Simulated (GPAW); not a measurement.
# The band structure of MoSe₂

MoSe₂ (space group R3m, No. 160); a = 3.320 Å and c = 20.579 Å. The bands below were taken from an LDA calculation by GPAW (a plane-wave cutoff of 450 eV). Dots are the computed points. Zero is the top of the valence band.

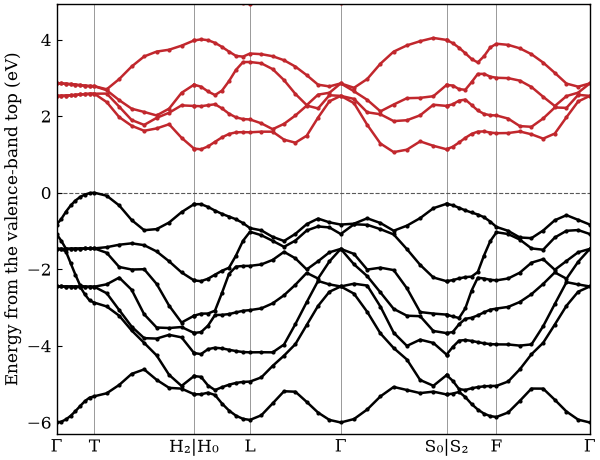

Along this path the valence-band top lies at T and the conduction-band bottom between S₀ and Γ (about 50 % of the way from S₀). The gap between them is 1.06 eV and indirect; the smallest vertical gap is 1.42 eV, at S₀. The top valence bands (7 of them) reach down to −6.0 eV. LDA as a rule gives too small a gap, so the measured one is probably larger. Spin–orbit coupling isn't included. MoSe₂ normally takes another structure (P6₃/mmc).

Wall times in the study that this comes from, which may hold more runs than are used here (GPAW, LDA, MoSe2, 3 atoms, cutoff 450 eV), all on 4 MPI ranks of Arm Neoverse V2, shared host:

| run | k-mesh | wall time |
| --- | --- | --- |
| SCF | 8×8×8 | 29 s |
| bands | – | 20 s |

Each time is that of one step. Some steps read the files of earlier runs, which need not all be listed here.
